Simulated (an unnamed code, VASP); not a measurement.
# SnF2: VASP beside the unnamed code, part 2 of 2

Aim: how closely do two programs agree when they are given the same cell, functional and k mesh?

VASP 6.6.1 and the unnamed code.

So far. Step 2 (VASP: single point, LDA): The run ends at a pressure of -2.07 GPa, with forces up to 0.35 eV/Å.

**3. The unnamed code: single point, LDA**

Level of this step: the unnamed code beside VASP: Kohn-Sham DFT, plane waves, LDA (unnamed code).

The unnamed code runs on its default PAW (the set named soft_2) files.

The same cell, functional (in two slightly different forms), mesh and smearing now go to the unnamed code, which takes its cutoff from its data sets.

input.yaml

```yaml
crystal:
  lattice:
    - [6.6766, -2.45365, 0.0]
    - [6.6766, 2.45365, 0.0]
    - [-4.5542004588, 0.0, 13.0120349746]
  atoms:
    - { symbol: Sn, position: [0.59953, 0.63649, 0.18683] }
    - { symbol: Sn, position: [0.36351, 0.40047, 0.31317] }
    - { symbol: Sn, position: [0.40047, 0.36351, 0.81317] }
    - { symbol: Sn, position: [0.63649, 0.59953, 0.68683] }
    - { symbol: Sn, position: [0.8613, 0.88304, 0.05704] }
    - { symbol: Sn, position: [0.11696, 0.1387, 0.44296] }
    - { symbol: Sn, position: [0.1387, 0.11696, 0.94296] }
    - { symbol: Sn, position: [0.88304, 0.8613, 0.55704] }
    - { symbol: F, position: [0.79905, 0.14185, 0.41529] }
    - { symbol: F, position: [0.85815, 0.20095, 0.08471] }
    - { symbol: F, position: [0.20095, 0.85815, 0.58471] }
    - { symbol: F, position: [0.14185, 0.79905, 0.91529] }
    - { symbol: F, position: [0.51731, 0.83071, 0.03828] }
    - { symbol: F, position: [0.16929, 0.48269, 0.46172] }
    - { symbol: F, position: [0.48269, 0.16929, 0.96172] }
    - { symbol: F, position: [0.83071, 0.51731, 0.53828] }
    - { symbol: F, position: [0.50459, 0.01733, 0.30802] }
    - { symbol: F, position: [0.98267, 0.49541, 0.19198] }
    - { symbol: F, position: [0.49541, 0.98267, 0.69198] }
    - { symbol: F, position: [0.01733, 0.50459, 0.80802] }
    - { symbol: F, position: [0.605, 0.1628, 0.17918] }
    - { symbol: F, position: [0.8372, 0.395, 0.32082] }
    - { symbol: F, position: [0.395, 0.8372, 0.82082] }
    - { symbol: F, position: [0.1628, 0.605, 0.67918] }
hamiltonian:
  xc: lda
  pseudopotentials: { kind: paw }
kpoints:
  mp_grid: { grid: [4, 4, 2] }
scf:
  occupations: { method: gaussian, width: 0.01 }
  n_extra_bands: 10
output:
  forces: true
  stress: true
  eigenvalues: true
  write_density: true
  write_potential: true
  elf: true
  volumetric_format: npy
```

On the command line:

```sh
dft run input.yaml --threads 8 --pin off --max-ram 18432MiB --backend cpu --events-out ev --progress --plain --runs-dir out
```

Numbers of over 12 decimals in the logs are rounded to 6 here.

Log:

```text
scf.n_extra_bands = 10 over 112 filled bands (N_el = 224.0): the run solves 122 bands
Engine: dft, aarch64-unknown-linux-gnu
Pseudopotentials: kind: paw
Pseudopotential: Sn, paw, valence charge 14, recommended cutoff 420 eV (normal), Sn.paw
Pseudopotential: F, paw, valence charge 7, recommended cutoff 420 eV (normal), F.paw
Functional definition: SPW92
  exchange = slater_x
  correlation = pw_c
Crystal: 24 atoms, lattice volume = 426.327 Å³
Basis set: ecut = 420 eV, 8331 PW (Γ)
Bands: 122, of which v1, the nominal top of the filled ones, is band 112 counted from 1 (111 counted from 0)
Symmetry: 4 space group operations
Space group: C2/c (ITA 15), of the structure as read, at distance tolerance 7.5e-5 Å
k-points: 14 of 32
Non-local potential: Sn, projectors of the file, l = 0: 2, l = 1: 2, l = 2: 2, l = 3: 2
Non-local potential: F, projectors of the file, l = 0: 2, l = 1: 2, l = 2: 1
PAW form: soft (Blöchl's): semilocal exchange-correlation on the pseudo side does not see the compensation charge
PAW frozen core: Sn, regenerated for the run's functional, and the local potential with it (the file was generated under x = pbe(κ = 0.804, μ = 0.219515), c = pbe(β = 0.066725))
PAW frozen core: F, regenerated for the run's functional, and the local potential with it (the file was generated under x = pbe(κ = 0.804, μ = 0.219515), c = pbe(β = 0.066725))
PAW one-centre angular grid: Sn, 590 points (default); XC on 64 Gauss nodes
PAW one-centre angular grid: F, 110 points (default); XC on 64 Gauss nodes
Initial density: superposition of atomic densities (neutral atoms: chi_scale 0, normalization atom), corrected by the library's trained network
Initial wavefunctions: pseudopotential atomic-orbital guess
Functional: x = slater, c = lda
SCF iter   1: F=—  HF=-59745.246592 eV  |F-HF|=—  |Δ(HF+E_count)|=         —  Δρ=1.88e-2  dr2=1.10e0  ethr=1.77e-3  ⟨swp⟩=6.0  Hψ=6750  notcnv=0
preconditioner: auto → Resta (q_TF=auto, 2.451 Å⁻¹)  ε∞=3.7  [insulator: Δε(μ)=3.003 eV  Ē_g=16.428 eV  σ=0.010 eV  W_gap=1.00  n_scr=102 (ndim 8)  ℏωp=26.9 eV  f_vac=0.115  D(μ)=0.00/eV (n_scr^D=0)  ε∞_Penn≈3.7]
SCF iter   2: F=—  HF=-59744.959686 eV  |F-HF|=—  |Δ(HF+E_count)|=   2.87e-1  Δρ=6.05e-3  dr2=5.84e-2  ethr=4.92e-4  ⟨swp⟩=2.4  Hψ=3430  notcnv=0  defer=58
SCF iter   3: F=—  HF=-59744.942914 eV  |F-HF|=—  |Δ(HF+E_count)|=   1.68e-2  Δρ=1.90e-3  dr2=9.15e-3  ethr=2.61e-5  ⟨swp⟩=2.1  Hψ=3035  notcnv=0  defer=58
SCF iter   4: F=—  HF=-59744.940093 eV  |F-HF|=—  |Δ(HF+E_count)|=   2.82e-3  Δρ=4.93e-4  dr2=7.64e-4  ethr=4.08e-6  ⟨swp⟩=2.9  Hψ=3032  notcnv=0  defer=58
SCF iter   5: F=—  HF=-59744.939988 eV  |F-HF|=—  |Δ(HF+E_count)|=   1.05e-4  Δρ=2.28e-4  dr2=1.54e-4  ethr=3.41e-7  ⟨swp⟩=2.0  Hψ=3218  notcnv=0  defer=58
SCF iter   6: F=—  HF=-59744.939976 eV  |F-HF|=—  |Δ(HF+E_count)|=   1.19e-5  Δρ=4.86e-5  dr2=9.65e-6  ethr=6.87e-8  ⟨swp⟩=2.0  Hψ=3217  notcnv=0  defer=58
SCF iter   7: F=—  HF=-59744.939839 eV  |F-HF|=—  |Δ(HF+E_count)|=   1.38e-4  Δρ=1.19e-5  dr2=7.51e-7  ethr=4.31e-9  ⟨swp⟩=2.0  Hψ=2434  notcnv=0  defer=58
SCF iter   8: F=—  HF=-59744.939839 eV  |F-HF|=—  |Δ(HF+E_count)|=   1.03e-7  Δρ=8.72e-6  dr2=2.23e-7  ethr=4.46e-11  ⟨swp⟩=15.3  Hψ=13960  notcnv=0
SCF iter   9: F=-59744.939839 eV  HF=-59744.939839 eV  |F-HF|=2.48e-8  |Δ(HF+E_count)|=   3.15e-8  Δρ=3.56e-6  dr2=3.98e-8  ethr=4.46e-11  ⟨swp⟩=9.5  Hψ=12222  notcnv=0
SCF 1 converged in 9 iterations: F = -59744.939839 eV  dr2 = 3.98e-8
  greatest PAW one-centre occupation: 0.995 electrons in one spin orbital (limit 2), on the Sn atom at site 3 (counted from 0), in its partial waves of l = 2
SCF converged after 9 iterations
Free energy (F): -59744.939839 eV
Harris-Foulkes:  -59744.939839 eV  (|F-HF|=2.48e-8)
Internal energy: -59744.939839 eV  (E = F + TS)
E sigma→0 (E₀):  -59744.939839 eV
Fermi energy:    5.966110 eV
--- Per-component energies (eV) ---
  E_band       = -1755.829595
  E_kinetic    = 4764.342267
  E_local      = -18961.889601  (includes V_loc(G=0)·N_el)
  E_nonlocal   = 985.189663
  E_hartree    = 8864.876740
  E_xc         = -4275.938505
  E_vxc        = -2396.829327  (∫ρ·V_xc dr)
  E_paw        = -34936.989902  (= ΣΔE_a)
  E_vpaw       = -3876.427009  (= ΣTr[D̂ρ^β])
  E_aug_tail   = 0.032191  (compensation charges beyond the density's cutoff)
  E_ewald      = -16189.773905
  E_core_change = 5.211213  (= ΣΔE_core)
  E_smearing   = -0.000000  (= −TS)
  E_closure    = -0.000000  (closes the sum)
  Σ components = -59744.939839   (vs F -59744.939839, Δ=0.00e0)
--- Forces (eV/Å), atoms counted from 1 ---
  atom   1  Sn     0.15135198    -0.07383637     0.00053801
  atom   2  Sn    -0.15135198    -0.07383637    -0.00053801
  atom   3  Sn    -0.15135198     0.07383637    -0.00053801
  atom   4  Sn     0.15135198     0.07383637     0.00053801
  atom   5  Sn     0.03436896    -0.02616236     0.01977939
  atom   6  Sn    -0.03436896    -0.02616236    -0.01977939
  atom   7  Sn    -0.03436896     0.02616236    -0.01977939
  atom   8  Sn     0.03436896     0.02616236     0.01977939
  atom   9  F     -0.01218965    -0.00756775     0.00882533
  atom  10  F      0.01218965    -0.00756775    -0.00882533
  atom  11  F      0.01218965     0.00756775    -0.00882533
  atom  12  F     -0.01218965     0.00756775     0.00882533
  atom  13  F      0.04387266    -0.16322581     0.19595342
  atom  14  F     -0.04387266    -0.16322581    -0.19595342
  atom  15  F     -0.04387266     0.16322581    -0.19595342
  atom  16  F      0.04387266     0.16322581     0.19595342
  atom  17  F     -0.11824185    -0.03654349    -0.05846751
  atom  18  F      0.11824185    -0.03654349     0.05846751
  atom  19  F      0.11824185     0.03654349     0.05846751
  atom  20  F     -0.11824185     0.03654349    -0.05846751
  atom  21  F      0.00422191     0.06972385     0.08933189
  atom  22  F     -0.00422191     0.06972385    -0.08933189
  atom  23  F     -0.00422191    -0.06972385    -0.08933189
  atom  24  F      0.00422191    -0.06972385     0.08933189
  max |Σ_I F_I| component: 2.60e-17 eV/Å
--- Stress (GPa, compression-positive) ---
       -2.798056       0.000000       0.122035
        0.000000      -1.799476      -0.000000
        0.122035      -0.000000      -2.108415
  P = ⅓ Tr σ = -2.2353 GPa (-22.353 kbar)
--- Band table (eV; the first three rows and the last of 14) ---
  k-point 0: bands = [... 108 lower, 3.9658, 3.9864, 4.0378, 4.1526, 7.5975, 8.3203, 8.3944, 8.4446, ... 6 higher]
  k-point 1: bands = [... 108 lower, 3.9688, 3.9688, 4.1380, 4.1380, 7.8543, 7.8543, 8.3098, 8.3098, ... 6 higher]
  k-point 2: bands = [... 108 lower, 3.8821, 3.9156, 4.0290, 4.1406, 7.6845, 8.3076, 8.3583, 8.4312, ... 6 higher]
  k-point 13: bands = [... 108 lower, 3.2324, 3.2324, 4.1882, 4.1882, 7.8094, 7.8094, 8.1567, 8.1567, ... 6 higher]
```

The job ended after 13 s (8 threads of Arm Neoverse V2, shared host; peak memory 2.4 GiB; 96 s of CPU time).

The run ends at a pressure of -2.24 GPa, with forces up to 0.26 eV/Å.

**4. Side by side**

Known differences besides the PAW data sets themselves: the two LDA forms differ slightly; the cutoff is 420 eV in the unnamed code and 520 eV in VASP (PREC = Accurate, projectors in real space); the unnamed code makes its cores anew for this functional, VASP keeps those of its PBE data sets. Total energies have different zeros and are not compared.

Both answers:

```
              quantity  unnamed  VASP  difference
        pressure (GPa)   -2.24  -2.07       -0.17
gap on the k mesh (eV)   3.057  3.014      +0.043
```

Forces on 10 of the 24 atoms, picked by the larger force of the two programs (eV/Å; atoms numbered as in POSCAR):

```
atom         unnamed x, y, z            VASP x, y, z
 Sn7   -0.034, 0.026, -0.020   -0.012, 0.199, -0.021
 Sn8     0.034, 0.026, 0.020     0.012, 0.199, 0.021
 F13    0.044, -0.163, 0.196    0.054, -0.243, 0.249
 F14  -0.044, -0.163, -0.196  -0.054, -0.243, -0.249
 F15   -0.044, 0.163, -0.196   -0.054, 0.243, -0.249
 F16     0.044, 0.163, 0.196     0.054, 0.243, 0.249
 F17  -0.118, -0.037, -0.058  -0.187, -0.098, -0.058
 F18    0.118, -0.037, 0.058    0.187, -0.098, 0.058
 F19     0.118, 0.037, 0.058     0.187, 0.098, 0.058
 F20   -0.118, 0.037, -0.058   -0.187, 0.098, -0.058
```

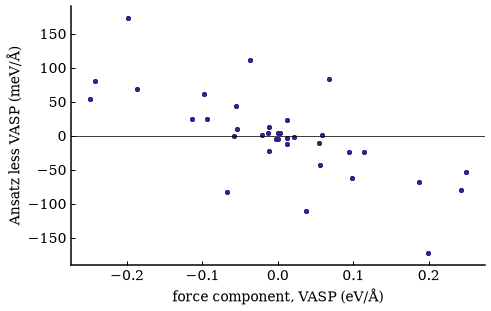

Difference of the force components against their size.

The forces differ by 63 meV/Å r.m.s., which is 54.0 % of the r.m.s. force of 0.12 eV/Å (both taken over all components). The unnamed code's pressure holds a Pulay correction of 0.70 GPa; VASP's holds none.

**5. Further runs**

The difference is large enough to ask for its cause, so further runs change the set-up of one program at a time, as the table lists.

```
                                                           run  r.m.s. force difference (meV/Å)
                                                      as above                               63
cores kept as stored, as VASP does, whose cores stay as stored                               62
                     unnamed's larger PAW set (cutoff 1300 eV)                               62
                   norm-conserving potentials (cutoff 1143 eV)                               26
```

Wall times of the further runs, in the table's order: the unnamed code 8.3 s, the unnamed code 76 s and the unnamed code 44 s, on 8 threads of Arm Neoverse V2, shared host.

**6. Outcome**

```json
{"r.m.s. force difference (single point, LDA)": "63 meV/Å", "difference in gap on the k mesh (single point, LDA)": "0.043 eV"}
```

What this shows: The r.m.s. force difference is 63 meV/Å (single point, LDA), beyond the 12 meV/Å picked in this series as the mark of a large difference. For single point, LDA: with norm-conserving potentials (cutoff 1143 eV) the r.m.s. force difference shrinks in size, from 63 to 26 meV/Å. How closely two codes agree says nothing of how well the functional describes the real material.

[Lines on the potential files, build, host, timing and source positions are cut from VASP's logs without a mark.]

[Logs are printed without paths, hosts, clocks, repeated set-up lines and the standing remarks that a program may print on its own settings, such as how far it seeks lower states.]

[Hosts, paths, dates, database ids (printed as entryN), source tags and the programs' standing remarks are cut or masked in the printed files.]
